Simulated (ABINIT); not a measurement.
# A GW chain in ABINIT: BaF2 (Frankdicksonite), part 2 of 3

Wanted: ground state, empty states, screening and self-energy for BaF2 (Frankdicksonite).

ABINIT 10.8.3; LDA and many-body steps on it, plane waves. Known limits of the many-body steps: not at the basis limit; no spin-orbit coupling.

So far. Step 2 (Ground state): The gap is indirect, with the least direct gap 0.07 eV higher.

## (3) Bands along the symmetry lines

Level of this step: DFT, LDA, plane waves, norm-conserving pseudopotentials (ABINIT).

Levels along a band path, at the cheap level, show where the edges lie and whether the meshes to come will hold them.

Input file run.abi:

```
acell 3*1.0 Angstrom
rprim 
  0.000000000000 3.100050000000 3.100050000000
  3.100050000000 0.000000000000 3.100050000000
  3.100050000000 3.100050000000 0.000000000000
ntypat 2
znucl 56 9
natom 3
typat 1 2 2
xred 
  0.000000000000 0.000000000000 0.000000000000
  0.250000000000 0.250000000000 0.250000000000
  0.750000000000 0.750000000000 0.750000000000
pp_dirpath "pseudos"
pseudos "Ba.upf, F.upf"
ecut 36
iscf -2
irdden 1
kptopt 0
nkpt 50
kpt 
  0.00000000 0.00000000 0.00000000
  0.06250000 0.00000000 0.06250000
  0.12500000 0.00000000 0.12500000
  0.18750000 0.00000000 0.18750000
  0.25000000 0.00000000 0.25000000
  0.31250000 0.00000000 0.31250000
  0.37500000 0.00000000 0.37500000
  0.43750000 0.00000000 0.43750000
  0.50000000 0.00000000 0.50000000
  0.51562500 0.03125000 0.51562500
  0.53125000 0.06250000 0.53125000
  0.54687500 0.09375000 0.54687500
  0.56250000 0.12500000 0.56250000
  0.57812500 0.15625000 0.57812500
  0.59375000 0.18750000 0.59375000
  0.60937500 0.21875000 0.60937500
  0.62500000 0.25000000 0.62500000
  0.37500000 0.37500000 0.75000000
  0.32812500 0.32812500 0.65625000
  0.28125000 0.28125000 0.56250000
  0.23437500 0.23437500 0.46875000
  0.18750000 0.18750000 0.37500000
  0.14062500 0.14062500 0.28125000
  0.09375000 0.09375000 0.18750000
  0.04687500 0.04687500 0.09375000
  0.00000000 0.00000000 0.00000000
  0.06250000 0.06250000 0.06250000
  0.12500000 0.12500000 0.12500000
  0.18750000 0.18750000 0.18750000
  0.25000000 0.25000000 0.25000000
  0.31250000 0.31250000 0.31250000
  0.37500000 0.37500000 0.37500000
  0.43750000 0.43750000 0.43750000
  0.50000000 0.50000000 0.50000000
  0.50000000 0.46875000 0.53125000
  0.50000000 0.43750000 0.56250000
  0.50000000 0.40625000 0.59375000
  0.50000000 0.37500000 0.62500000
  0.50000000 0.34375000 0.65625000
  0.50000000 0.31250000 0.68750000
  0.50000000 0.28125000 0.71875000
  0.50000000 0.25000000 0.75000000
  0.50000000 0.21875000 0.71875000
  0.50000000 0.18750000 0.68750000
  0.50000000 0.15625000 0.65625000
  0.50000000 0.12500000 0.62500000
  0.50000000 0.09375000 0.59375000
  0.50000000 0.06250000 0.56250000
  0.50000000 0.03125000 0.53125000
  0.50000000 0.00000000 0.50000000
istwfk *1
nband 19
nbdbuf 2
tolwfr 1e-08
nstep 40
prtwf 0
prtvol 0
indata_prefix "in"
outdata_prefix "out"
tmpdata_prefix "tmp"
```

Started as:

```bash
> OMP_NUM_THREADS=1 mpirun -n 4 abinit run.abi > log
```

Numbers of over 12 decimals in the logs are rounded to 6 here.

Log:

```text
.Version 10.8.3 of ABINIT. v10.8.2 released Aug 2026.

 Symmetries : space group Fm -3 m (#225); Bravais cF (face-center cubic)
[... echo of the input left out ...]
== DATASET  1 ==================================================================
-   mpi_nproc: 4, omp_nthreads: 1 (-1 if OMP is not activated)

--- !DatasetInfo
iteration_state: {dtset: 1, }
dimensions: {natom: 3, nkpt: 50, mband: 19, nsppol: 1, nspinor: 1, nspden: 1, mpw: 4184, }
cutoff_energies: {ecut:  36.0, pawecutdg:  -1.0, }
electrons: {nelect:   2.40000000E+01, charge:   0.00000000E+00, occopt:   1.00000000E+00, tsmear:   1.00000000E-02, }

 Real(R)+Recip(G) space primitive vectors, cartesian coordinates (Bohr,Bohr^-1):
 R(1)=  0.0000000  5.8582455  5.8582455  G(1)= -0.0853498  0.0853498  0.0853498
 R(2)=  5.8582455  0.0000000  5.8582455  G(2)=  0.0853498 -0.0853498  0.0853498
 R(3)=  5.8582455  5.8582455  0.0000000  G(3)=  0.0853498  0.0853498 -0.0853498
 Unit cell volume ucvol=  4.0209872E+02 bohr^3
 Angles (23,13,12)=  6.00000000E+01  6.00000000E+01  6.00000000E+01 degrees

 getcut: wavevector=  0.0000  0.0000  0.0000  ngfft=  48  48  48
         ecut(hartree)=     36.000   => boxcut(ratio)=   2.14507

--- Pseudopotential description ------------------------------------------------
- Ba Generated using ONCVPSP code by D. R. Hamann
- 56.00000  10.00000  180309                  znucl, zion, pspdat
12 -1012 2 -1 1912                            pspcod,pspxc,lmax,lloc,mmax
     nproj     2     2     2
  pspatm : epsatm=   25.95172157
         --- l  ekb(1:nproj) -->
             0    6.668455    0.685657
             1    5.046948    0.410312
             2    2.551809    0.419281
 pspatm: atomic psp has been read  and splines computed

- F Generated using ONCVPSP code by D. R. Hamann
-  9.00000   7.00000  201202                  znucl, zion, pspdat
12 -1012 2 -1 824                             pspcod,pspxc,lmax,lloc,mmax
     nproj     2     2     1
  pspatm : epsatm=    4.94580260
         --- l  ekb(1:nproj) -->
[...]
2   -2.364936
 pspatm: atomic psp has been read  and splines computed

--------------------------------------------------------------------------------

================================================================================
 prteigrs : about to open file out_EIG
 Non-SCF case, kpt    1 (  0.00000  0.00000  0.00000), residuals and eigenvalues=
  4.19E-09  8.06E-10  2.04E-09  3.59E-09  5.01E-09  5.64E-09  2.26E-09  3.09E-09
  6.67E-09  3.01E-09  4.67E-09  4.80E-09  3.91E-09  4.22E-09  5.76E-09  1.29E-09
[...]
-8.3053E-01 -6.6507E-01 -6.6420E-01 -2.7156E-01 -2.7156E-01 -2.7156E-01
 -4.2905E-02 -4.2905E-02 -4.2905E-02  9.8693E-03  9.8693E-03  9.8693E-03
  2.4970E-01  3.4961E-01  3.4961E-01  4.3126E-01  4.3126E-01  4.3126E-01
  5.6073E-01
 Non-SCF case, kpt    2 (  0.06250  0.00000  0.06250), residuals and eigenvalues=
  4.87E-09  1.63E-09  8.25E-10  5.95E-09  8.24E-09  9.28E-09  1.74E-09  6.80E-09
[...]
5.6104E-01
 Non-SCF case, kpt    3 (  0.12500  0.00000  0.12500), residuals and eigenvalues=
[...]
5.6218E-01
[...]
Non-SCF case, kpt   49 (  0.50000  0.03125  0.53125), residuals and eigenvalues=
[...]
5.4714E-01
 Non-SCF case, kpt   50 (  0.50000  0.00000  0.50000), residuals and eigenvalues=
[...]
-4.4740E-02 -1.8345E-04 -1.8345E-04  1.1293E-03  1.1293E-03  7.7618E-03
  2.7251E-01  3.4234E-01  4.0752E-01  4.5482E-01  4.5482E-01  4.7784E-01
  5.4757E-01

--- !ResultsGS
iteration_state: {dtset: 1, }
comment   : Summary of ground state results
lattice_vectors:
- [  0.0000000,   5.8582455,   5.8582455, ]
- [  5.8582455,   0.0000000,   5.8582455, ]
- [  5.8582455,   5.8582455,   0.0000000, ]
lattice_lengths: [   8.28481,    8.28481,    8.28481, ]
lattice_angles: [ 60.000,  60.000,  60.000, ] # degrees, (23, 13, 12)
lattice_volume:   4.0209872E+02
convergence: {deltae:  0.000E+00, res2:  0.000E+00, residm:  9.963E-09, diffor:  0.000E+00, }
etotal    :  -7.75813947E+01
entropy   :   0.00000000E+00
fermie    :   1.26191632E-02
cartesian_stress_tensor: null
pressure_GPa: null
xred      :
- [  0.0000E+00,   0.0000E+00,   0.0000E+00, Ba]
- [  2.5000E-01,   2.5000E-01,   2.5000E-01,  F]
- [  7.5000E-01,   7.5000E-01,   7.5000E-01,  F]
cartesian_forces: null
force_length_stats: {min: null, max: null, mean: null, }

 Integrated electronic density in atomic spheres:
 ------------------------------------------------
 Atom  Sphere_radius  Integrated_density
[...]
================================================================================

 ----iterations are completed or convergence reached----

 Mean square residual over all n,k,spin=   48.605E-10; max=  99.635E-10
 reduced coordinates (array xred) for    3 atoms
[...]
cartesian coordinates (angstrom) at end:
    1      0.000000     0.000000     0.000000
    2      1.550025     1.550025     1.550025
    3      4.650075     4.650075     4.650075
 length scales=  1.889726125908  1.889726125908  1.889726125908 bohr
              =  1.000000000000  1.000000000000  1.000000000000 angstroms
 prteigrs : about to open file out_EIG
 Eigenvalues (hartree) for nkpt=  50  k points:
 kpt#   1, nband= 19, wtk=  1.00000, kpt=  0.0000  0.0000  0.0000 (reduced coord)
[...]
kpt#   2, nband= 19, wtk=  1.00000, kpt=  0.0625  0.0000  0.0625 (reduced coord)
[...]
kpt#   3, nband= 19, wtk=  1.00000, kpt=  0.1250  0.0000  0.1250 (reduced coord)
[...]
kpt#  49, nband= 19, wtk=  1.00000, kpt=  0.5000  0.0313  0.5313 (reduced coord)
[...]
0.45485    0.48453    0.54714
 kpt#  50, nband= 19, wtk=  1.00000, kpt=  0.5000  0.0000  0.5000 (reduced coord)
  -0.82035   -0.67763   -0.66987   -0.28691   -0.28691   -0.26507   -0.04474   -0.00018
  -0.00018    0.00113    0.00113    0.00776    0.27251    0.34234    0.40752    0.45482
   0.45482    0.47784    0.54757

== END DATASET(S) ==============================================================
================================================================================

 -outvars: echo values of variables after computation  --------
            nband          19
             nkpt          50
          spgroup         225
 [... the other variables as echoed above ...]

 Calculation completed.
```

Elapsed: 13 s, on 4 MPI ranks of Arm Neoverse V2, shared host; peak memory 0.32 GiB; 52 s of CPU time.

Numbers from this step:

* gap: 6.430 eV
* k of the valence top: 0.2344, 0.2344, 0.4688
* k of the conduction bottom: 0, 0, 0
* least direct gap: 6.526 eV

The gap is 6.430 eV, −0.021 eV from the run before at this level.

The electronic bands at the labelled points (eV, zero at the top of the highest filled band):

```csv
point,band 9,band 10,band 11,band 12,band 13,band 14,band 15,band 16
Γ,-1.53,-0.10,-0.10,-0.10,6.43,9.15,9.15,11.37
X,-0.37,-0.33,-0.33,-0.15,7.05,8.95,10.72,12.01
U,-0.55,-0.36,-0.22,-0.18,7.33,9.31,9.90,10.61
jump to K,-0.55,-0.36,-0.22,-0.18,7.33,9.31,9.90,10.61
Γ,-1.53,-0.10,-0.10,-0.10,6.43,9.15,9.15,11.37
L,-0.69,-0.37,-0.18,-0.18,9.00,9.12,9.12,9.37
W,-0.36,-0.36,-0.32,-0.21,7.34,9.76,9.82,9.82
X,-0.37,-0.33,-0.33,-0.15,7.05,8.95,10.72,12.01
```

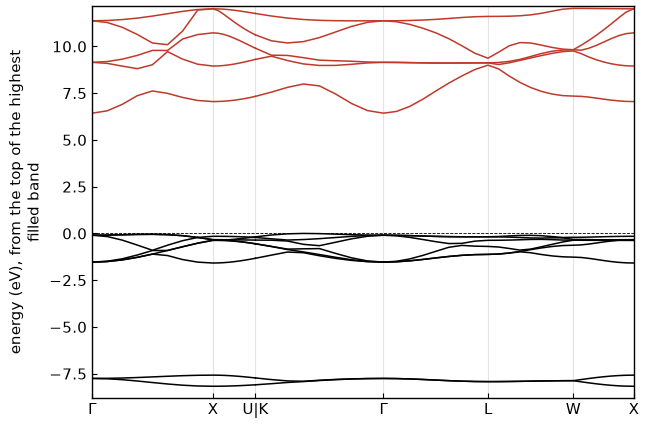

Electronic bands along the path; lines of filled and empty bands in two colours.

## (4) Empty states on the mesh, 4×4×4 mesh, 50 bands

The sums over transitions need many empty states on a uniform mesh; this step solves for them.

Input file run.abi:

```
acell 3*1.0 Angstrom
rprim 
  0.000000000000 3.100050000000 3.100050000000
  3.100050000000 0.000000000000 3.100050000000
  3.100050000000 3.100050000000 0.000000000000
ntypat 2
znucl 56 9
natom 3
typat 1 2 2
xred 
  0.000000000000 0.000000000000 0.000000000000
  0.250000000000 0.250000000000 0.250000000000
  0.750000000000 0.750000000000 0.750000000000
pp_dirpath "pseudos"
pseudos "Ba.upf, F.upf"
ecut 36
ngkpt 4 4 4
nshiftk 1
shiftk 0 0 0
kptopt 1
chksymbreak 0
iscf -2
irdden 1
istwfk *1
nband 50
nbdbuf 4
tolwfr 1e-09
nstep 60
prtvol 0
indata_prefix "in"
outdata_prefix "out"
tmpdata_prefix "tmp"
```

Log:

```text
.Version 10.8.3 of ABINIT. v10.8.2 released Aug 2026.

 Symmetries : space group Fm -3 m (#225); Bravais cF (face-center cubic)
[... echo of the input left out ...]
== DATASET  1 ==================================================================
-   mpi_nproc: 4, omp_nthreads: 1 (-1 if OMP is not activated)

--- !DatasetInfo
iteration_state: {dtset: 1, }
dimensions: {natom: 3, nkpt: 8, mband: 50, nsppol: 1, nspinor: 1, nspden: 1, mpw: 4184, }
cutoff_energies: {ecut:  36.0, pawecutdg:  -1.0, }
electrons: {nelect:   2.40000000E+01, charge:   0.00000000E+00, occopt:   1.00000000E+00, tsmear:   1.00000000E-02, }

 Real(R)+Recip(G) space primitive vectors, cartesian coordinates (Bohr,Bohr^-1):
 R(1)=  0.0000000  5.8582455  5.8582455  G(1)= -0.0853498  0.0853498  0.0853498
 R(2)=  5.8582455  0.0000000  5.8582455  G(2)=  0.0853498 -0.0853498  0.0853498
 R(3)=  5.8582455  5.8582455  0.0000000  G(3)=  0.0853498  0.0853498 -0.0853498
 Unit cell volume ucvol=  4.0209872E+02 bohr^3
 Angles (23,13,12)=  6.00000000E+01  6.00000000E+01  6.00000000E+01 degrees

 getcut: wavevector=  0.0000  0.0000  0.0000  ngfft=  48  48  48
         ecut(hartree)=     36.000   => boxcut(ratio)=   2.14507

--- Pseudopotential description ------------------------------------------------
- Ba Generated using ONCVPSP code by D. R. Hamann
- 56.00000  10.00000  180309                  znucl, zion, pspdat
12 -1012 2 -1 1912                            pspcod,pspxc,lmax,lloc,mmax
     nproj     2     2     2
  pspatm : epsatm=   25.95172157
         --- l  ekb(1:nproj) -->
             0    6.668455    0.685657
             1    5.046948    0.410312
             2    2.551809    0.419281
 pspatm: atomic psp has been read  and splines computed

- F Generated using ONCVPSP code by D. R. Hamann
-  9.00000   7.00000  201202                  znucl, zion, pspdat
12 -1012 2 -1 824                             pspcod,pspxc,lmax,lloc,mmax
     nproj     2     2     1
  pspatm : epsatm=    4.94580260
         --- l  ekb(1:nproj) -->
[...]
2   -2.364936
 pspatm: atomic psp has been read  and splines computed

--------------------------------------------------------------------------------

================================================================================
 prteigrs : about to open file out_EIG
 Non-SCF case, kpt    1 (  0.00000  0.00000  0.00000), residuals and eigenvalues=
  2.13E-10  5.67E-10  2.62E-10  1.51E-10  2.28E-10  3.54E-10  1.97E-10  4.09E-10
  6.49E-10  8.12E-11  2.23E-10  4.37E-10  4.71E-11  7.67E-10  9.72E-10  8.60E-11
  1.97E-10  2.08E-10  7.45E-11  3.42E-10  7.13E-10  6.95E-10  3.39E-10  3.26E-10
[...]
1.14E-05  2.45E-07
 -8.3053E-01 -6.6507E-01 -6.6420E-01 -2.7156E-01 -2.7156E-01 -2.7156E-01
 -4.2905E-02 -4.2905E-02 -4.2905E-02  9.8693E-03  9.8693E-03  9.8693E-03
  2.4970E-01  3.4961E-01  3.4961E-01  4.3126E-01  4.3126E-01  4.3126E-01
[...]
1.2054E+00  1.2836E+00  1.2836E+00  1.3105E+00  1.3105E+00  1.3105E+00
  1.3788E+00  1.3834E+00  1.3979E+00  1.3979E+00  1.4419E+00  1.4423E+00
  1.4432E+00  1.4439E+00
 prteigrs : prtvol=0 or 1, do not print more k-points.

--- !ResultsGS
iteration_state: {dtset: 1, }
comment   : Summary of ground state results
lattice_vectors:
- [  0.0000000,   5.8582455,   5.8582455, ]
- [  5.8582455,   0.0000000,   5.8582455, ]
- [  5.8582455,   5.8582455,   0.0000000, ]
lattice_lengths: [   8.28481,    8.28481,    8.28481, ]
lattice_angles: [ 60.000,  60.000,  60.000, ] # degrees, (23, 13, 12)
lattice_volume:   4.0209872E+02
convergence: {deltae:  0.000E+00, res2:  0.000E+00, residm:  9.989E-10, diffor:  0.000E+00, }
etotal    :  -7.75813947E+01
entropy   :   0.00000000E+00
fermie    :   1.26191632E-02
cartesian_stress_tensor: null
pressure_GPa: null
xred      :
- [  0.0000E+00,   0.0000E+00,   0.0000E+00, Ba]
- [  2.5000E-01,   2.5000E-01,   2.5000E-01,  F]
- [  7.5000E-01,   7.5000E-01,   7.5000E-01,  F]
cartesian_forces: null
force_length_stats: {min: null, max: null, mean: null, }

 Integrated electronic density in atomic spheres:
 ------------------------------------------------
 Atom  Sphere_radius  Integrated_density
[...]
================================================================================

 ----iterations are completed or convergence reached----

 Mean square residual over all n,k,spin=   42.052E-11; max=  99.893E-11
 reduced coordinates (array xred) for    3 atoms
[...]
0.250000000000      0.250000000000      0.250000000000
       0.750000000000      0.750000000000      0.750000000000

 cartesian coordinates (angstrom) at end:
    1      0.000000     0.000000     0.000000
    2      1.550025     1.550025     1.550025
    3      4.650075     4.650075     4.650075
 length scales=  1.889726125908  1.889726125908  1.889726125908 bohr
              =  1.000000000000  1.000000000000  1.000000000000 angstroms
 prteigrs : about to open file out_EIG
 Eigenvalues (hartree) for nkpt=   8  k points:
 kpt#   1, nband= 50, wtk=  0.01563, kpt=  0.0000  0.0000  0.0000 (reduced coord)
[...]
0.92758    0.92758    1.20542    1.20542    1.20542    1.28363    1.28363    1.31050
   1.31050    1.31050    1.37879    1.38338    1.39789    1.39789    1.44187    1.44232
   1.44323    1.44387
 prteigrs : prtvol=0 or 1, do not print more k-points.

== END DATASET(S) ==============================================================
================================================================================

 -outvars: echo values of variables after computation  --------
            nband          50
             nkpt           8
          spgroup         225
 [... the other variables as echoed above ...]

 Calculation completed.
```

It took 8.5 s on 4 MPI ranks; peak memory 0.29 GiB.

Numbers from this step:

- gap: 6.433 eV
- k of the valence top: -0.25, 0.25, 0
- k of the conduction bottom: 0, 0, 0
- least direct gap: 6.526 eV
- k points computed: 8
- lowest point of the top converged band, above the valence top: 36.98 eV

On this mesh the gap is 6.433 eV.

## (5) Screening, 4×4×4 mesh, 46 bands, screening to 87.1 eV

The RPA dielectric matrix is built and inverted for each q.

This step: RPA screening on LDA, plane waves, norm-conserving pseudopotentials.

Edit run.abi of step 4 so:

```diff
@@ -21,10 +21,11 @@
 chksymbreak 0
-iscf -2
-irdden 1
 istwfk *1
-nband 50
-nbdbuf 4
-tolwfr 1e-09
-nstep 60
-prtvol 0
+occopt 1
+irdwfk 1
+optdriver 3
+nband 46
+ecuteps 3.2
+inclvkb 2
+awtr 1
+symchi 1
 indata_prefix "in"
```

Log:

```text
.Version 10.8.3 of ABINIT. v10.8.2 released Aug 2026.

 Symmetries : space group Fm -3 m (#225); Bravais cF (face-center cubic)
[... echo of the input left out ...]
== DATASET  1 ==================================================================
-   mpi_nproc: 4, omp_nthreads: 1 (-1 if OMP is not activated)

--- !DatasetInfo
iteration_state: {dtset: 1, }
dimensions: {natom: 3, nkpt: 8, mband: 46, nsppol: 1, nspinor: 1, nspden: 1, mpw: 4184, }
cutoff_energies: {ecut:  36.0, pawecutdg:  -1.0, }
electrons: {nelect:   2.40000000E+01, charge:   0.00000000E+00, occopt:   1.00000000E+00, tsmear:   1.00000000E-02, }

 SCREENING: Calculation of the susceptibility and dielectric matrices

 Based on a program developped by R.W. Godby, V. Olevano, G. Onida, and L. Reining.
 Incorporated in ABINIT by V. Olevano, G.-M. Rignanese, and M. Torrent.
.Using double precision arithmetic ; gwpc =  8

[... cell and pseudopotentials left out ...]
--------------------------------------------------------------------------------

 ==== K-mesh for the wavefunctions ====
 Number of points in the irreducible wedge :     8
[... list of points left out ...]
 Together with 48 symmetry operations and time-reversal symmetry
 yields    64 points in the full Brillouin Zone.

 ==== Q-mesh for the screening function ====
 Number of points in the irreducible wedge :     8
[... list of points left out ...]
 Together with 48 symmetry operations and time-reversal symmetry
 yields    64 points in the full Brillouin Zone.

 setmesh: FFT mesh size selected  =    30x   30x   30
          total number of points  =        27000

 vcoul_init : cutoff-mode = AUXILIARY_FUNCTION
 q-points for optical limit:   1
     1)      0.000010    0.000020    0.000030

- screening: taking advantage of time-reversal symmetry
- Maximum band index for partially occupied states nbvw = 12
- Remaining bands to be divided among processors   nbcw = 34
- Number of bands treated by each node ~8

 Number of electrons calculated from density =   24.0000; Expected =   24.0000
 average of density, n =  0.059687
 r_s =    1.5874
 omega_plasma =   23.5665 [eV]

 calculating chi0 at frequencies [eV] :
  1    0.000000E+00    0.000000E+00
  2    0.000000E+00    2.356649E+01

--------------------------------------------------------------------------------
  q-point number  1        q = ( 0.000000, 0.000000, 0.000000) [r.l.u.]
--------------------------------------------------------------------------------
[... chi0 elements left out ...]
 For q-point:  0.000010 0.000020 0.000030
  dielectric constant =   2.3011
  dielectric constant without local fields =   2.5444

  Average fulfillment of the sum rule on Im[epsilon] for q-point    1 :     40.85  [%]
[... wings left out ...]
  q-point number  2        q = ( 0.250000, 0.000000, 0.000000) [r.l.u.]
--------------------------------------------------------------------------------
[... chi0 elements left out ...]
  Average fulfillment of the sum rule on Im[epsilon] for q-point    2 :     58.44  [%]

 [... 6 further q-points ...]
```

The job ended after 9 s (4 MPI ranks; peak memory 0.69 GiB; 36 s of CPU time).

This step gave:

```
ε∞ with local fields, on this mesh, along the program's q direction : 2.301
the same without local fields                                       : 2.544
plasma frequency                                                    : 23.57 eV
plane waves in the screening matrix                                 : 113
```

Local fields lower ε∞ by 10 %.

(Continued in part 3 of 3.)

[Paths, hosts, dates, memory and timing lines, banners, echoed tables and standing remarks are left out of the program output.]

[Logs are printed without paths, hosts, clocks, repeated set-up lines and the standing remarks that a program may print on its own settings, such as how far it seeks lower states.]

[Runs of the session that timed out or met a known fault of the program may be left out.]

[Hosts, paths, dates, database ids (printed as entryN), source tags and the programs' standing remarks are cut or masked in the printed files.]

[G0W0 gaps are taken among the corrected bands and points alone; a level outside them can change the order at an edge.]

[Where the unnamed code stands beside ABINIT at settings called matched, ABINIT's density can come from a denser mesh and the files from another edition; pairs whose starting gaps differed by over 0.03 eV were left out, so agreement reads better than it is.]
